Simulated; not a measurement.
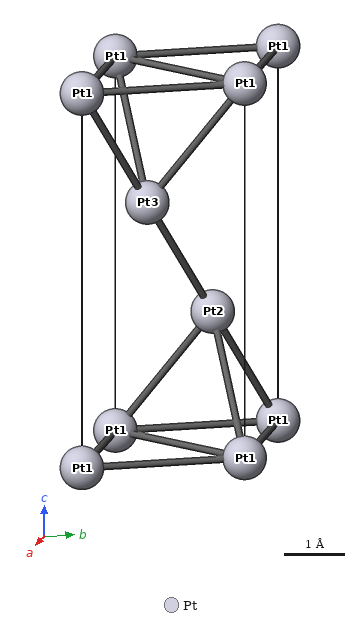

**Figure 1.** The structure as given in the input (ball-and-stick view of the reduced cell, seen slightly off an axis; atoms are numbered from 1 in the order of the input). An atom can appear more than once, as a periodic image. Near neighbours in the periodic cell (some may lie outside the picture): Pt has 12 Pt at 2.69 to 2.98 Å.

# Run report: Pt, single-point calculation

- system: Pt (3 atoms in the cell)
- method: DFT PBE, scalar-relativistic, plane waves, PAW, no spin polarisation

The structure derives from a Materials Project entry. It belongs to a series of runs on one base structure; here: band edges of the strained film's bulk. Figures and captions count atoms from 1; the log counts them from 0 in places.

What the program printed
```
Engine: dft, x86_64-unknown-linux-gnu
Pseudopotentials: kind: paw
Pseudopotential: Pt, paw, valence charge 18, recommended cutoff 420 eV (normal), Pt.paw
Functional definition: PBE
  parameter kappa = 0.804
  parameter beta = 0.06672455060314922
  exchange = pbe_x(kappa = kappa, mu = beta*pi^2/3)
  correlation = pbe_c(beta = beta)
Crystal: 3 atoms, lattice volume = 46.599 Å³
Basis set: ecut = 420 eV, 897 PW (Γ), exchange–correlation on 72×90×40 points (8 copies of the dense FFT grid, shifted against one another)
Bands: 33, of which v1, the nominal top of the filled ones, is band 27 counted from 1 (26 counted from 0)
Symmetry: 6 space group operations
Space group: P-1 (ITA 2), of the structure as read, at distance tolerance 3.6e-5 Å
k-points: 484 of 966
Non-local potential: Pt, projectors of the file, l = 0: 3, l = 1: 2, l = 2: 2, l = 3: 1
PAW form: soft (Blöchl's): semilocal exchange-correlation on the pseudo side does not see the compensation charge
PAW one-centre angular grid: Pt, 590 points (default); XC on 64 Gauss nodes
Initial density: superposition of atomic densities (neutral atoms: chi_scale 0, normalization atom), corrected by the library's trained network
Initial wavefunctions: pseudopotential atomic-orbital guess
Functional: x = pbe(κ = 0.804, μ = 0.2195149727645171), c = pbe(β = 0.06672455060314922)
SCF iter   1: F=—  HF=-37568.948273 eV  |F-HF|=—  |Δ(HF+E_count)|=         —  Δρ=4.11e-3  dr2=1.81e-3  ethr=1.77e-3  ⟨swp⟩=5.2  Hψ=56243  notcnv=0  defer=3
preconditioner: auto → Kerker (q_TF=auto, 2.796 Å⁻¹)  [metal: Δε(μ)=0.000 eV  Ē_g=9.221 eV  σ=0.100 eV  W_gap=0.00  n_scr=22 (ndim 8)  ℏωp=29.8 eV  f_vac=0.000  D(μ)=4.42/eV (n_scr^D=50)]
SCF iter   2: F=—  HF=-37568.951559 eV  |F-HF|=—  |Δ(HF+E_count)|=   3.29e-3  Δρ=2.15e-3  dr2=4.62e-4  ethr=3.35e-6  ⟨swp⟩=3.0  Hψ=36400  notcnv=0  defer=3
SCF iter   3: F=—  HF=-37568.952036 eV  |F-HF|=—  |Δ(HF+E_count)|=   4.78e-4  Δρ=2.39e-4  dr2=7.34e-6  ethr=8.56e-7  ⟨swp⟩=2.3  Hψ=24249  notcnv=0  defer=3
SCF iter   4: F=—  HF=-37568.952015 eV  |F-HF|=—  |Δ(HF+E_count)|=   2.13e-5  Δρ=3.73e-5  dr2=4.14e-7  ethr=1.36e-8  ⟨swp⟩=2.3  Hψ=24753  notcnv=0  defer=3
iter 5 did not close the SCF: its close was put off for the readings that it lacked (scf_convergence_deferred on its scf_iter line)
SCF iter   5: F=-37568.952015 eV  HF=-37568.952015 eV  |F-HF|=4.87e-9  |Δ(HF+E_count)|=   5.26e-8  Δρ=1.10e-5  dr2=4.70e-8  ethr=7.66e-10  ⟨swp⟩=2.6  Hψ=25888  notcnv=0  defer=3
SCF iter   6: F=-37568.952015 eV  HF=-37568.952015 eV  |F-HF|=2.84e-10  |Δ(HF+E_count)|=   1.11e-9  Δρ=3.36e-6  dr2=4.33e-9  ethr=8.70e-11  ⟨swp⟩=7.0  Hψ=86001  notcnv=0
SCF 1 converged in 6 iterations: F = -37568.952015 eV  dr2 = 4.33e-9
  greatest PAW one-centre occupation: 1.000 electrons in one spin orbital (limit 2), on the Pt atom at site 2 (counted from 0), in its partial waves of l = 0
```

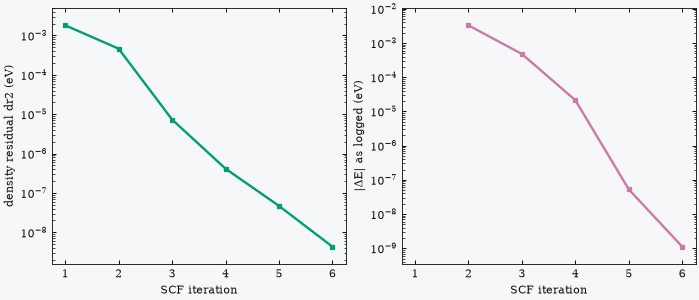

**Figure 2.** Convergence of the self-consistent field: density residual dr2 and size of the energy change against the SCF iteration. The residual falls at every step.

```
SCF converged after 6 iterations
Free energy (F): -37568.952015 eV
Harris-Foulkes:  -37568.952015 eV  (|F-HF|=2.84e-10)
Internal energy: -37568.929769 eV  (E = F + TS)
E sigma→0 (E₀):  -37568.940892 eV
Entropy (-TS):   -0.022246 eV (-7.415 meV/atom)
Fermi energy:    22.477774 eV
--- Per-component energies (eV) ---
  E_band       = -427.173055
  E_kinetic    = 1912.867914
  E_local      = -4519.506178  (includes V_loc(G=0)·N_el)
  E_nonlocal   = 599.409656
  E_hartree    = 1677.009739
  E_xc         = -785.453297
  E_vxc        = -908.678015  (∫ρ·V_xc dr)
  E_paw        = -28361.908638  (= ΣΔE_a)
  E_vpaw       = -865.286897  (= ΣTr[D̂ρ^β])
  E_aug_tail   = 0.000579  (compensation charges beyond the density's cutoff)
  E_ewald      = -8091.349545
  E_smearing   = -0.022246  (= −TS)
  E_closure    = 0.000000  (closes the sum)
  Σ components = -37568.952015   (vs F -37568.952015, Δ=0.00e0)
--- Forces (eV/Å), atoms counted from 1 ---
  atom   1  Pt    -0.00000000     0.00000000     0.00000000
  atom   2  Pt     0.00000000     0.00000000     0.00000000
  atom   3  Pt     0.00000000     0.00000000     0.00000000
  max |Σ_I F_I| component: 3.16e-29 eV/Å
--- Stress (GPa, compression-positive) ---
        0.660428      -3.054313      -0.019926
       -3.054313      11.597294       0.003164
       -0.019926       0.003165      -0.002368
  P = ⅓ Tr σ = 4.0851 GPa (40.851 kbar)
--- Band table (eV; the first three rows and the last of 484) ---
  k-point 0: bands = ["-75.9126", "-75.8804", "-75.8804", "-30.3646", "-30.3646", "-29.9977", "-29.9977", "-29.9655", "-29.9420", "-29.9420", "-29.9180", "-29.8691", "12.5893", "15.6102", "15.6102", "18.1553", "18.5468", "18.5468", "18.6425", "19.5404", "19.5404", "19.5440", "19.6786", "19.6786", "20.8294", "21.3242", "21.4968", "21.4968", "21.6638", "21.6638", "34.0770", "34.0770", "37.0755"]
  k-point 1: bands = ["-75.9116", "-75.8801", "-75.8801", "-30.3628", "-30.3626", "-30.0060", "-30.0048", "-29.9685", "-29.9450", "-29.9437", "-29.9242", "-29.8813", "12.7585", "15.7552", "15.7558", "18.1225", "18.4864", "18.4866", "18.6674", "19.2733", "19.2741", "19.5898", "19.6528", "19.6539", "20.7871", "21.3499", "21.4319", "21.4341", "22.1803", "22.1808", "34.1276", "34.1308", "37.2749"]
  k-point 2: bands = ["-75.9086", "-75.8792", "-75.8792", "-30.3577", "-30.3573", "-30.0278", "-30.0260", "-29.9786", "-29.9515", "-29.9494", "-29.9412", "-29.9150", "13.2491", "16.1527", "16.1543", "18.0448", "18.3397", "18.3411", "18.5557", "18.5567", "18.7109", "19.7234", "19.9851", "19.9860", "20.6801", "21.3982", "21.4013", "21.4543", "23.0751", "23.0755", "34.1882", "34.1953", "37.5385"]
  k-point 483: bands = ["-75.8901", "-75.8833", "-75.8703", "-30.4158", "-30.2779", "-30.1512", "-30.0897", "-30.0867", "-30.0863", "-30.0018", "-29.9448", "-29.9411", "15.9167", "16.1466", "16.1914", "16.6367", "17.6548", "18.5905", "18.8951", "19.0883", "19.4228", "19.6116", "20.4886", "21.5294", "21.5673", "21.7512", "22.5364", "22.9972", "24.8908", "26.0743", "28.9054", "31.1592", "33.4470"]
```

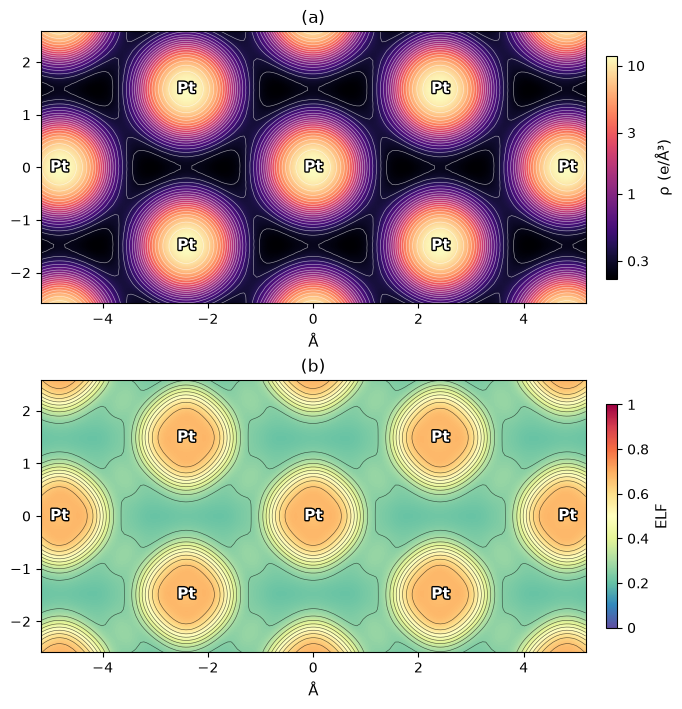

**Figure 3.** (a) valence charge density (pseudo); (b) electron localisation function on the (010) plane of the calculation cell. The section cuts through Pt sites. Pt–Pt (2.84 Å): ρ at the midpoint is about 0.34 e/Å³; the ELF is about 0.25 at the midpoint; no localised pair between them. Pt–Pt (2.98 Å): ρ at the midpoint is about 0.27 e/Å³; the ELF is about 0.20 at the midpoint; no shared electron pair. Away from the nuclei the density in this plane falls to 0.22 e/Å³ at its lowest. The strong features right at Pt lie inside the PAW spheres (semicore, d or f shells) and say nothing about bonding. In a PAW calculation such maps are meaningful between the atoms, not at the nuclei.

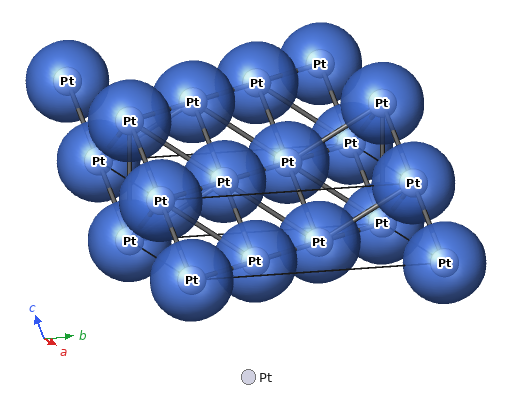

**Figure 4.** Isosurface of the valence pseudo-density at 0.8 e/Å³ (blue), seen slightly off an axis. Sticks mark near contacts. The outline is the calculation cell. At this value the density breaks into separate islands; it holds about 75 % of the electrons treated as valence (semicore included). It is pinched off along the Pt–Pt (2.69 Å), Pt–Pt (2.74 Å), Pt–Pt (2.84 Å) and Pt–Pt (2.98 Å) contacts. On the grid the lowest density along these lines, outside the cores, is 0.44 e/Å³ (Pt–Pt, 2.69 Å), 0.4 e/Å³ (Pt–Pt, 2.74 Å), 0.34 e/Å³ (Pt–Pt, 2.84 Å) and 0.27 e/Å³ (Pt–Pt, 2.98 Å).

The run was set up as follows.

The input
```yaml
crystal:
  lattice:
    - [4.8271894532, 1.103e-07, -0.0022881968]
    - [1.48e-07, 6.4763046839, 0.000624461]
    - [-2.414287513, 0.0001408667, 1.4917335874]
  atoms:
    - { symbol: Pt, position: [0.0, 0.0, 0.0] }
    - { symbol: Pt, position: [0.3333333333, 0.6666666667, 0.0] }
    - { symbol: Pt, position: [0.6666666667, 0.3333333333, 0.0] }
basis:
  ecutwfc: 420
kpoints:
  mp_grid: { grid: [7, 6, 23] }
hamiltonian:
  xc: pbe
scf:
  occupations: { method: gaussian, width: 0.1 }
output:
  forces: true
  stress: true
  eigenvalues: true
  write_density: true
  write_potential: true
  elf: true
  volumetric_format: npy
```

Launched with:
```bash
dft run input.yaml --threads 8 --pin off --max-ram 20480MiB --backend cpu --events-out ev --progress --plain --runs-dir out
```

Results in brief

| quantity | value |
| --- | --- |
| outcome | converged |
| space group (tolerance 0.01 Å) | C2/m (12) |
| electrons treated | 54 |
| free energy | −37568.9520 eV |
| Fermi energy | 22.478 eV |
| gap on the k-point mesh | none (metallic) |
| pressure | 4.09 GPa |
| largest force (length of the vector) | under 0.001 eV/Å |
| hardware | 8 threads of Intel Xeon @ 2.50GHz (Skylake/Cascade Lake), 192 GiB of memory available, shared host |
| wall time | 11 s (CPU time 75 s) |
| peak memory | 0.88 GiB |

Spin–orbit coupling is left out, which matters for Pt.
